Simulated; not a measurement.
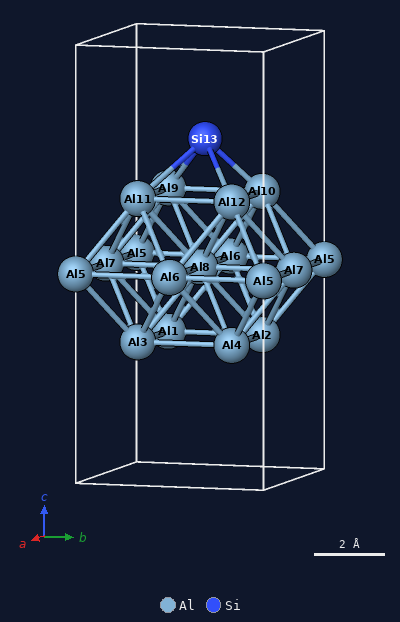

The input geometry (ball-and-stick view of the cell of the calculation, with the vacuum cut short, seen slightly off an axis; atoms are numbered from 1 in the order of the input). An atom can appear more than once, as a periodic image.

**Run report: Al$_{12}$Si, geometry relaxation (part 1 of 2)**

The run: geometry relaxation of Al$_{12}$Si (slab, 13 atoms in the cell). Method and program: DFT PBE, scalar-relativistic, plane waves, PAW, no spin polarisation.

The structure derives from an entry of the Crystallography Open Database. The input holds or restrains some coordinates. Forces given for the steps count only the free coordinates. Figures and captions count atoms from 1; the log counts them from 0 in places.

## Input
```yaml
crystal:
  lattice:
    - [5.7143028096, 0.0, 0.0]
    - [0.0, 5.7143028096, 0.0]
    - [0.0, 0.0, 19.6750228547]
  atoms:
    - { symbol: Al, position: [0.25, 0.25, 0.2033034487] }
    - { symbol: Al, position: [0.25, 0.75, 0.2033034487] }
    - { symbol: Al, position: [0.75, 0.25, 0.2033034487] }
    - { symbol: Al, position: [0.75, 0.75, 0.2033034487] }
    - { symbol: Al, position: [0.0, 0.0, 0.3092772455] }
    - { symbol: Al, position: [0.0, 0.5, 0.3092772455] }
    - { symbol: Al, position: [0.5, 0.0, 0.3092772455] }
    - { symbol: Al, position: [0.5, 0.5, 0.3092772455] }
    - { symbol: Al, position: [0.25, 0.25, 0.4155025849] }
    - { symbol: Al, position: [0.25, 0.75, 0.4155025849] }
    - { symbol: Al, position: [0.75, 0.25, 0.4155025849] }
    - { symbol: Al, position: [0.75, 0.75, 0.4155025849] }
    - { symbol: Si, position: [0.4166666667, 0.5, 0.4962311667] }
basis:
  ecutwfc: 420
kpoints:
  mp_grid: { grid: [5, 5, 1] }
hamiltonian:
  xc: pbe
scf:
  occupations: { method: gaussian, width: 0.1 }
output:
  forces: true
  eigenvalues: true
relax:
  adjacent_minimum: "off"
  f_tol: 0.025
  max_steps: 16
  constraints:
    - { sites: [0, 1, 2, 3, 4, 5, 6, 7, 8, 9, 10, 11] }
    - { sites: [12], fix: xy }
efield:
  axis: 3
  dipole_correction: true
  ramp_width: 0.04
```

Launched with:
```bash
dft run input.yaml --threads 4 --pin off --max-ram 12288MiB --backend cpu --events-out ev --progress --plain --runs-dir out
```

## Log
```
Engine: dft, aarch64-unknown-linux-gnu
Pseudopotentials: kind: paw
Pseudopotential: Al, paw, valence charge 3, recommended cutoff 420 eV (normal), Al.paw
Pseudopotential: Si, paw, valence charge 4, recommended cutoff 420 eV (normal), Si.paw
Functional definition: PBE
  parameter kappa = 0.804
  parameter beta = 0.06672455060314922
  exchange = pbe_x(kappa = kappa, mu = beta*pi^2/3)
  correlation = pbe_c(beta = beta)
Crystal: 13 atoms, lattice volume = 642.454 Å³
Basis set: ecut = 420 eV, 12653 PW (Γ), exchange–correlation on 80×80×270 points (8 copies of the dense FFT grid, shifted against one another)
Bands: 33, of which v1, the nominal top of the filled ones, is band 20 counted from 1 (19 counted from 0)
Symmetry: 2 space group operations
Space group: Pm (ITA 6), of the structure as read, at distance tolerance 8.6e-5 Å
k-points: 9 of 25 (time reversal used)
Non-local potential: Al, projectors of the file, l = 0: 2, l = 1: 2, l = 2: 1
Non-local potential: Si, projectors of the file, l = 0: 2, l = 1: 2, l = 2: 2
PAW form: soft (Blöchl's): semilocal exchange-correlation on the pseudo side does not see the compensation charge
PAW one-centre angular grid: Al, 110 points (default); XC on 64 Gauss nodes
PAW one-centre angular grid: Si, 110 points (default); XC on 64 Gauss nodes
Initial density: superposition of atomic densities (neutral atoms: chi_scale 0, normalization atom), corrected by the library's trained network
Initial wavefunctions: pseudopotential atomic-orbital guess
Functional: x = pbe(κ = 0.804, μ = 0.2195149727645171), c = pbe(β = 0.06672455060314922)
SCF iter   1: F=—  HF=-7081.351436 eV  |F-HF|=—  |Δ(HF+E_count)|=         —  Δρ=1.75e-3  dr2=1.85e-1  ethr=1.77e-3  p=-0.127 e·Å  D=-3.58e-2 V/Å  ΔV_dip=0.70 eV  dr2_dipole=6.75e-2  V_vac-E_F(+/−)=4.80/4.10 eV  ⟨swp⟩=10.0  Hψ=1917  notcnv=0
efield: sawtooth ramp at fractional position 0.8298 (placed from the atoms, in the widest stretch of the axis that holds none; the zero of the levels goes with the place), width 0.0400; the density the first Hamiltonian is built on has a dipole p = -0.127 e·Å; the dipole correction subtracts the counter field D = -3.58e-2 V/Å, which shifts the + side's vacuum level by +0.70 eV against the − side's; the planar-averaged density in the ramp window peaks in size at 1.1e-4 e/Å³
preconditioner: auto → LDOS  [metal: Δε(μ)=0.085 eV  Ē_g=5.988 eV  σ=0.100 eV  W_gap=0.43  n_scr=66 (ndim 8)  ℏωp=9.3 eV  f_vac=0.501  D(μ)=2.70/eV (n_scr^D=4)  β→1.0]
SCF iter   2: F=—  HF=-7081.357577 eV  |F-HF|=—  |Δ(HF+E_count)|=   6.14e-3  Δρ=1.40e-3  dr2=1.89e-1  ethr=4.62e-4  p=-0.078 e·Å  D=-2.21e-2 V/Å  ΔV_dip=0.43 eV  dr2_dipole=5.20e-2  V_vac-E_F(+/−)=4.81/4.37 eV  ⟨swp⟩=2.7  Hψ=541  notcnv=0  defer=32
SCF iter   3: F=—  HF=-7081.341487 eV  |F-HF|=—  |Δ(HF+E_count)|=   1.61e-2  Δρ=3.63e-4  dr2=1.42e-2  ethr=4.62e-4  p=-0.090 e·Å  D=-2.54e-2 V/Å  ΔV_dip=0.50 eV  dr2_dipole=5.50e-3  V_vac-E_F(+/−)=4.82/4.32 eV  ⟨swp⟩=2.3  Hψ=329  notcnv=0  defer=32
SCF iter   4: F=—  HF=-7081.341755 eV  |F-HF|=—  |Δ(HF+E_count)|=   2.68e-4  Δρ=1.39e-4  dr2=4.60e-4  ethr=3.54e-5  p=-0.085 e·Å  D=-2.39e-2 V/Å  ΔV_dip=0.47 eV  dr2_dipole=1.01e-7  V_vac-E_F(+/−)=4.81/4.34 eV  ⟨swp⟩=2.0  Hψ=407  notcnv=0  defer=16
SCF iter   5: F=—  HF=-7081.341730 eV  |F-HF|=—  |Δ(HF+E_count)|=   2.49e-5  Δρ=4.55e-5  dr2=4.13e-5  ethr=1.15e-6  p=-0.085 e·Å  D=-2.40e-2 V/Å  ΔV_dip=0.47 eV  dr2_dipole=6.08e-6  V_vac-E_F(+/−)=4.81/4.34 eV  ⟨swp⟩=2.1  Hψ=404  notcnv=0  defer=16
SCF iter   6: F=-7081.341740 eV  HF=-7081.341738 eV  |F-HF|=1.54e-6  |Δ(HF+E_count)|=   8.07e-6  Δρ=1.85e-5  dr2=4.04e-6  ethr=3.91e-8  p=-0.085 e·Å  D=-2.39e-2 V/Å  ΔV_dip=0.47 eV  dr2_dipole=9.42e-9  V_vac-E_F(+/−)=4.82/4.35 eV  ⟨swp⟩=17.9  Hψ=2038  notcnv=0
SCF 1 converged in 6 iterations: F = -7081.341740 eV  dr2 = 4.04e-6
  greatest PAW one-centre occupation: 0.711 electrons in one spin orbital (limit 2), on the Si atom at site 12 (counted from 0), in its partial waves of l = 0
relax step   1: F+E_penalty+E_count = -7081.34173975 eV  Δ(F+E_penalty+E_count) = +0.000e0 eV  max|allowed force component| = 1.501e0 eV/Å  Δτ_max = 0.0000 Å  (6 SCF iters, dr2 threshold 1.56e-5 eV, accepted)
Initial density: handed on by an earlier stage of this run
Initial wavefunctions: those handed on with the density
iter 1 solved again at ethr=1.53e-4 eV; its pass at ethr=3.10e-3 eV (dr2=6.11e-2 eV) is discarded
SCF iter   1: F=—  HF=-7081.466833 eV  |F-HF|=—  |Δ(HF+E_count)|=         —  Δρ=1.36e-3  dr2=5.58e-2  ethr=1.53e-4  p=-0.085 e·Å  D=-2.39e-2 V/Å  ΔV_dip=0.47 eV  dr2_dipole=1.22e-2  V_vac-E_F(+/−)=4.80/4.33 eV  ⟨swp⟩=1.1  Hψ=990  notcnv=0  defer=53
efield: sawtooth ramp at fractional position 0.8298 (handed on by an earlier solve), width 0.0400; the density the first Hamiltonian is built on has a dipole p = -0.085 e·Å; the dipole correction subtracts the counter field D = -2.39e-2 V/Å, which shifts the + side's vacuum level by +0.47 eV against the − side's; the planar-averaged density in the ramp window peaks in size at 1.9e-6 e/Å³
preconditioner: auto → LDOS  [metal: Δε(μ)=0.068 eV  Ē_g=5.958 eV  σ=0.100 eV  W_gap=0.36  n_scr=66 (ndim 8)  ℏωp=9.3 eV  f_vac=0.498  D(μ)=3.03/eV (n_scr^D=4)  β→1.0]
SCF iter   2: F=—  HF=-7081.460389 eV  |F-HF|=—  |Δ(HF+E_count)|=   6.44e-3  Δρ=6.25e-4  dr2=1.28e-2  ethr=1.40e-4  p=-0.082 e·Å  D=-2.31e-2 V/Å  ΔV_dip=0.46 eV  dr2_dipole=2.19e-3  V_vac-E_F(+/−)=4.81/4.36 eV  ⟨swp⟩=2.0  Hψ=406  notcnv=0  defer=53
SCF iter   3: F=—  HF=-7081.458814 eV  |F-HF|=—  |Δ(HF+E_count)|=   1.58e-3  Δρ=1.43e-4  dr2=8.33e-4  ethr=3.19e-5  p=-0.083 e·Å  D=-2.34e-2 V/Å  ΔV_dip=0.46 eV  dr2_dipole=7.86e-5  V_vac-E_F(+/−)=4.81/4.35 eV  ⟨swp⟩=2.4  Hψ=422  notcnv=0  defer=53
SCF iter   4: F=—  HF=-7081.458690 eV  |F-HF|=—  |Δ(HF+E_count)|=   1.24e-4  Δρ=3.57e-5  dr2=2.67e-5  ethr=2.08e-6  p=-0.084 e·Å  D=-2.37e-2 V/Å  ΔV_dip=0.47 eV  dr2_dipole=1.79e-6  V_vac-E_F(+/−)=4.81/4.34 eV  ⟨swp⟩=2.2  Hψ=473  notcnv=0  defer=53
SCF iter   5: F=-7081.458688 eV  HF=-7081.458691 eV  |F-HF|=2.97e-6  |Δ(HF+E_count)|=   8.86e-7  Δρ=1.51e-5  dr2=5.38e-6  ethr=6.69e-8  p=-0.084 e·Å  D=-2.37e-2 V/Å  ΔV_dip=0.47 eV  dr2_dipole=7.98e-7  V_vac-E_F(+/−)=4.81/4.34 eV  ⟨swp⟩=16.4  Hψ=1938  notcnv=0
SCF 2 converged in 5 iterations: F = -7081.458688 eV  dr2 = 5.38e-6
  greatest PAW one-centre occupation: 0.714 electrons in one spin orbital (limit 2), on the Si atom at site 12 (counted from 0), in its partial waves of l = 0
relax step   2: F+E_penalty+E_count = -7081.45868759 eV  Δ(F+E_penalty+E_count) = -1.169e-1 eV  max|allowed force component| = 4.788e-1 eV/Å  Δτ_max = 0.1198 Å  (5 SCF iters, dr2 threshold 1.00e-4 eV, accepted)
SCF iter   1: F=—  HF=-7081.475892 eV  |F-HF|=—  |Δ(HF+E_count)|=         —  Δρ=7.59e-4  dr2=2.07e-2  ethr=4.41e-4  p=-0.084 e·Å  D=-2.37e-2 V/Å  ΔV_dip=0.47 eV  dr2_dipole=5.76e-3  V_vac-E_F(+/−)=4.80/4.33 eV  ⟨swp⟩=2.4  Hψ=629  notcnv=0  defer=53
efield: sawtooth ramp at fractional position 0.8298 (handed on by an earlier solve), width 0.0400; the density the first Hamiltonian is built on has a dipole p = -0.084 e·Å; the dipole correction subtracts the counter field D = -2.37e-2 V/Å, which shifts the + side's vacuum level by +0.47 eV against the − side's; the planar-averaged density in the ramp window peaks in size at 1.4e-6 e/Å³
preconditioner: auto → LDOS  [metal: Δε(μ)=0.062 eV  Ē_g=5.941 eV  σ=0.100 eV  W_gap=0.33  n_scr=66 (ndim 8)  ℏωp=9.3 eV  f_vac=0.496  D(μ)=3.48/eV (n_scr^D=6)  β→1.0]
SCF iter   2: F=—  HF=-7081.473464 eV  |F-HF|=—  |Δ(HF+E_count)|=   2.43e-3  Δρ=2.89e-4  dr2=2.46e-3  ethr=5.18e-5  p=-0.081 e·Å  D=-2.27e-2 V/Å  ΔV_dip=0.45 eV  dr2_dipole=4.62e-4  V_vac-E_F(+/−)=4.79/4.35 eV  ⟨swp⟩=2.3  Hψ=530  notcnv=0  defer=53
SCF iter   3: F=—  HF=-7081.473846 eV  |F-HF|=—  |Δ(HF+E_count)|=   3.81e-4  Δρ=7.37e-5  dr2=2.11e-4  ethr=6.15e-6  p=-0.081 e·Å  D=-2.29e-2 V/Å  ΔV_dip=0.45 eV  dr2_dipole=2.48e-5  V_vac-E_F(+/−)=4.79/4.34 eV  ⟨swp⟩=2.4  Hψ=417  notcnv=0  defer=53
SCF iter   4: F=-7081.473820 eV  HF=-7081.473823 eV  |F-HF|=2.77e-6  |Δ(HF+E_count)|=   2.30e-5  Δρ=2.02e-5  dr2=7.22e-6  ethr=3.58e-8  p=-0.082 e·Å  D=-2.30e-2 V/Å  ΔV_dip=0.45 eV  dr2_dipole=1.16e-7  V_vac-E_F(+/−)=4.79/4.34 eV  ⟨swp⟩=15.2  Hψ=2203  notcnv=0
SCF 3 converged in 4 iterations: F = -7081.473820 eV  dr2 = 7.22e-6
  greatest PAW one-centre occupation: 0.716 electrons in one spin orbital (limit 2), on the Si atom at site 12 (counted from 0), in its partial waves of l = 0
relax step   3: F+E_penalty+E_count = -7081.47381980 eV  Δ(F+E_penalty+E_count) = -1.513e-2 eV  max|allowed force component| = 1.864e-2 eV/Å  Δτ_max = 0.0673 Å  (4 SCF iters, dr2 threshold 1.43e-5 eV, accepted)
iter 1 solved again at ethr=1.85e-8 eV; its pass at ethr=3.10e-3 eV (dr2=7.41e-6 eV) is discarded
SCF iter   1: F=—  HF=-7081.473191 eV  |F-HF|=—  |Δ(HF+E_count)|=         —  Δρ=2.04e-5  dr2=7.44e-6  ethr=1.85e-8  p=-0.082 e·Å  D=-2.30e-2 V/Å  ΔV_dip=0.45 eV  dr2_dipole=1.15e-7  V_vac-E_F(+/−)=4.79/4.34 eV  ⟨swp⟩=1.0  Hψ=810  notcnv=0
efield: sawtooth ramp at fractional position 0.8298 (handed on by an earlier solve), width 0.0400; the density the first Hamiltonian is built on has a dipole p = -0.082 e·Å; the dipole correction subtracts the counter field D = -2.30e-2 V/Å, which shifts the + side's vacuum level by +0.45 eV against the − side's; the planar-averaged density in the ramp window peaks in size at 1.4e-6 e/Å³
preconditioner: auto → LDOS  [metal: Δε(μ)=0.063 eV  Ē_g=5.943 eV  σ=0.100 eV  W_gap=0.34  n_scr=66 (ndim 8)  ℏωp=9.3 eV  f_vac=0.496  D(μ)=3.52/eV (n_scr^D=6)  β→1.0]
SCF iter   2: F=—  HF=-7081.473825 eV  |F-HF|=—  |Δ(HF+E_count)|=   6.34e-4  Δρ=1.49e-5  dr2=1.15e-5  ethr=1.85e-8  p=-0.082 e·Å  D=-2.31e-2 V/Å  ΔV_dip=0.45 eV  dr2_dipole=1.69e-6  V_vac-E_F(+/−)=4.80/4.34 eV  ⟨swp⟩=2.0  Hψ=414  notcnv=0
SCF iter   3: F=—  HF=-7081.473823 eV  |F-HF|=—  |Δ(HF+E_count)|=   1.21e-6  Δρ=3.46e-6  dr2=4.49e-7  ethr=1.85e-8  p=-0.082 e·Å  D=-2.31e-2 V/Å  ΔV_dip=0.45 eV  dr2_dipole=1.38e-7  V_vac-E_F(+/−)=4.80/4.34 eV  ⟨swp⟩=2.0  Hψ=366  notcnv=0
SCF iter   4: F=-7081.473823 eV  HF=-7081.473823 eV  |F-HF|=8.27e-8  |Δ(HF+E_count)|=   4.78e-8  Δρ=1.74e-6  dr2=9.63e-8  ethr=2.50e-10  p=-0.082 e·Å  D=-2.31e-2 V/Å  ΔV_dip=0.45 eV  dr2_dipole=1.51e-8  V_vac-E_F(+/−)=4.80/4.34 eV  ⟨swp⟩=6.4  Hψ=1390  notcnv=0
SCF 4 converged in 4 iterations: F = -7081.473823 eV  dr2 = 9.63e-8
relax step   4: F+E_penalty+E_count = -7081.47382337 eV  Δ(F+E_penalty+E_count) = -3.570e-6 eV  max|allowed force component| = 1.945e-2 eV/Å  Δτ_max = 0.0000 Å  (4 SCF iters, accepted)
```

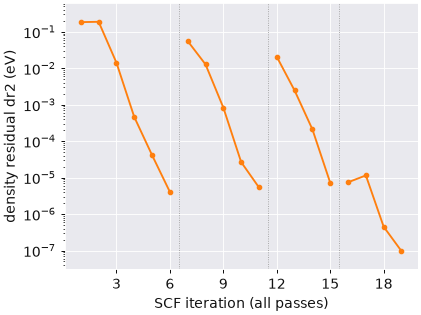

Convergence of the self-consistent field: density residual dr2 against the SCF iteration. The dotted lines part the SCF passes of the relaxation: geometry steps, rejected trials and re-solves on a re-selected basis. The passes take 6, 5, 4 and 4 iterations.

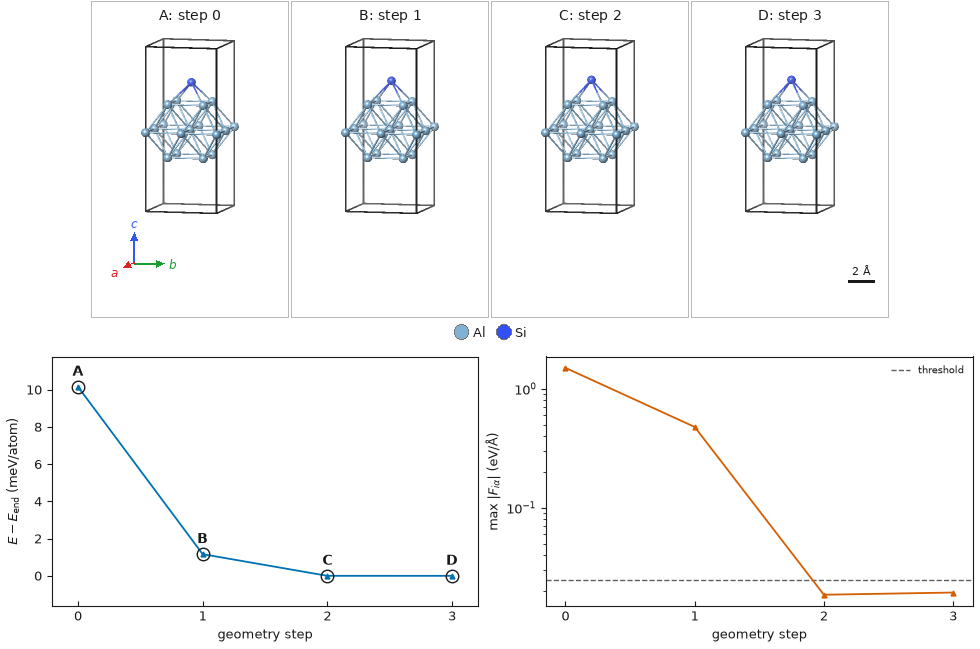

Frames of the restrained relaxation (ball-and-stick view of the cell of the calculation, with the vacuum cut short, seen slightly off an axis) above the curves, on which the letters mark them (the first geometry is step 0 here and step 1 in the log).

Cost: the PBE relaxation behind this (13 atoms in its input) took 15 s (wall time) on 4 threads of Arm Neoverse V2, with a peak memory of 0.9 GiB. The host was shared, so the time is rough. The program was a development build.
